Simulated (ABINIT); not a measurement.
Two runs on PtSe2 (P-3m1).

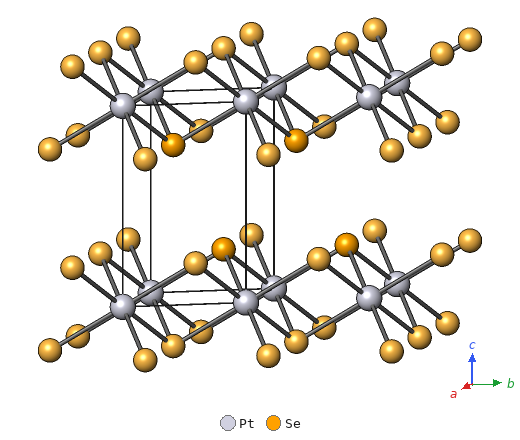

The structure (platinum light grey, selenium orange). 1×2×1 cells are drawn. Some periodic images of atoms are drawn too.

It takes space group P-3m1 (No. 164, trigonal). Conventional cell: a = 3.717 Å, b = 3.717 Å, c = 5.820 Å, α = 90.00°, β = 90.00°, γ = 120.00°. Nearest to Pt lie 6 Se at 2.52 Å. Se has 3 Pt at 2.52 Å nearest. Farther neighbours and most contacts between anions are not listed.

```xyz
3
Lattice="3.7173 0.0000 0.0000 -1.8587 3.2193 0.0000 0.0000 0.0000 5.8201" Properties=species:S:1:pos:R:3 pbc="T T T"
Pt    0.0000    0.0000    0.0000
Se    1.8587    1.0731    4.5083
Se    0.0000    2.1462    1.3118
```

The cell and positions are those that the Materials Project relaxed with its own functionals (PBE, PBE+U or r2SCAN), kept fixed. Spin-orbit coupling is left out unless a run names it.

The first (ABINIT, G0W0 on PBE, norm-conserving files, 3×3×2 mesh, 215 bands, screening to 163.3 eV, Godby-Needs plasmon pole) moved the gap on the mesh from 0.74 eV to 1.54 eV.

Question: What gap does the second give (ABINIT, evGW0 on PBE, norm-conserving files, 3×3×2 mesh, 215 bands, screening to 163.3 eV, Godby-Needs plasmon pole, carried to self-consistency)?

1.61 eV, that is +0.07 eV from the first. Updating the levels in G widens the gap a little.

A denser mesh or path gives a starting gap of 0.60 eV: the GW mesh misses a band edge, so its gaps are not the fundamental one.

The 3×3×2 mesh is coarse for this cell, which bears on the long-range parts of exchange and screening.

Wall times in the study that this comes from, which may hold more runs than are used here (ABINIT, PBE, PtSe2, 3 atoms, cutoff 48 Ha), on shared hosts:

| run | k-mesh | bands | screening cutoff | frequencies | hardware | runs | wall time |
| --- | --- | --- | --- | --- | --- | --- | --- |
| SCF | 6×6×4 | – | – | – | 8 MPI ranks of AMD EPYC 9R45 (Zen 5) | 1 | 31 s |
| states at fixed density | 3×3×2 | 235 | – | – | 6 MPI ranks of AMD EPYC 9R45 (Zen 5) | 1 | 76 s |
| screening | 3×3×2 | 215 | 6 Ha | plasmon pole | 8 MPI ranks of AMD EPYC 9R45 (Zen 5) | 1 | 26 s |
| G0W0 self-energy | 3×3×2 | 215 | 6 Ha | plasmon pole | 8 MPI ranks of AMD EPYC 9R45 (Zen 5) | 1 | 13 s |
| evGW0 self-energy, one cycle | 3×3×2 | 215 | 6 Ha | plasmon pole | 8 MPI ranks of AMD EPYC 9R45 (Zen 5) | 4 | 61 to 72 s each |

Each time is that of one step. Some steps read the files of earlier runs, which need not all be listed here.

[Paths, hosts, dates, memory and timing lines, banners, echoed tables and standing remarks are left out of the program output.]

[Logs are printed without paths, hosts, clocks, repeated set-up lines and the standing remarks that a program may print on its own settings, such as how far it seeks lower states.]

[Runs of the session that timed out or met a known fault of the program may be left out.]

[Hosts, paths, dates, database ids (printed as entryN), source tags and the programs' standing remarks are cut or masked in the printed files.]

[G0W0 gaps are taken among the corrected bands and points alone; a level outside them can change the order at an edge.]

[Where the unnamed code stands beside ABINIT at settings called matched, ABINIT's density can come from a denser mesh and the files from another edition; pairs whose starting gaps differed by over 0.03 eV were left out, so agreement reads better than it is.]
